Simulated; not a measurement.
# Neighbours in PbBrF, shell by shell

PbBrF (space group P4/nmm, No. 129), with a = 4.189 Å and c = 7.619 Å. This is the relaxed structure, by PBE with D4 dispersion.

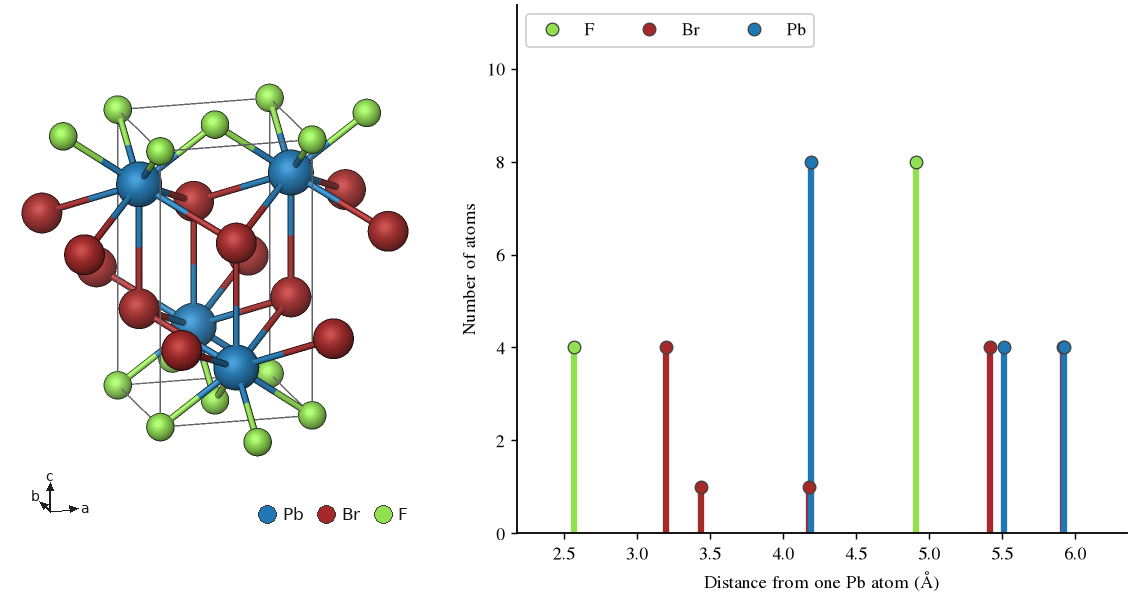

Counting outward from one Pb, the atoms come in shells: 4 F at 2.57 Å, 4 Br at 3.20 Å, 1 Br at 3.44 Å and 1 Br at 4.18 Å. A pair distribution function has its peaks at these distances, each broadened by the atoms' motion. The nearest other Pb atoms lie 4.19 Å away, 1.63 times as far as the first shell.

| distance (Å) | element | atoms |
| --- | --- | --- |
| 2.568 | F | 4 |
| 3.200 | Br | 4 |
| 3.439 | Br | 1 |
| 4.180 | Br | 1 |
| 4.192 | Pb | 8 |
| 4.913 | F | 8 |
| 5.420 | Br | 4 |
| 5.513 | Pb | 4 |
| 5.918 | Br | 4 |
| 5.924 | Pb | 4 |

Whether PbBrF takes this structure at room conditions isn't tested here.

The run (cell relaxation, PBE+D4, PbBrF, 6 atoms, k-mesh 6×6×4, cutoff 420 eV) took 17 s on 8 threads of Arm Neoverse N1, shared host.
